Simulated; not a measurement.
# The band structure of ZrSe₂ by LDA, PBEsol and PBE

ZrSe₂, trigonal, space group P3̄m1 (No. 164), with a = 3.766 Å and c = 6.192 Å. The same cell and path were run with LDA, PBEsol and PBE. Each set has its zero at its own valence-band top.

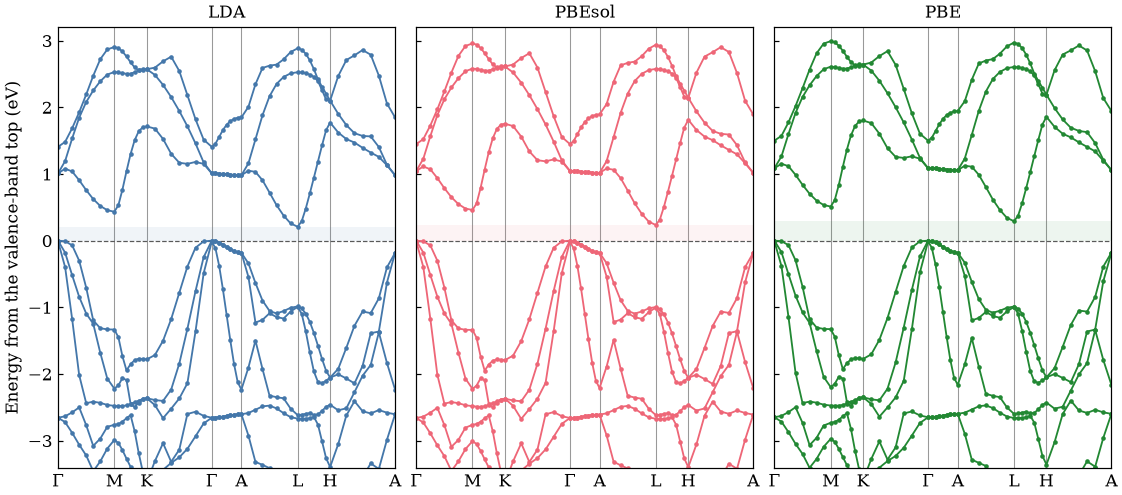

```
functional  gap on the path (eV)  smallest vertical gap (eV)  valence top  conduction bottom
       LDA                  0.21                        1.01            Γ                  L
    PBEsol                  0.23                        1.05            Γ                  L
       PBE                  0.29                        1.09            Γ                  L
```

PBE gives the widest gap on this path, 0.29 eV, and LDA the narrowest, 0.21 eV: 0.08 eV apart. Both band edges stay at the same points. The run leaves out spin–orbit coupling, which splits some of these bands by up to a few tenths of an eV.

Unless a measurement is named, the values are calculated.

Run times and hardware (ZrSe2, 3 atoms, k-mesh 12×12×6, cutoff 420 eV), all on 4 threads of Arm Neoverse V1, shared host:

| run | level | dense mesh | wall time |
| --- | --- | --- | --- |
| relaxation of atoms | PBEsol | – | 13 s |
| SCF, dense-mesh levels and bands, from a saved state | PBEsol | 18×18×10 | 9.4 s |
| SCF | LDA | – | 3.5 s |
| SCF, dense-mesh levels and bands, from a saved state | LDA | 18×18×8 | 7.8 s |
| SCF | PBE | – | 3.3 s |
| SCF, dense-mesh levels and bands, from a saved state | PBE | 18×18×8 | 8 s |
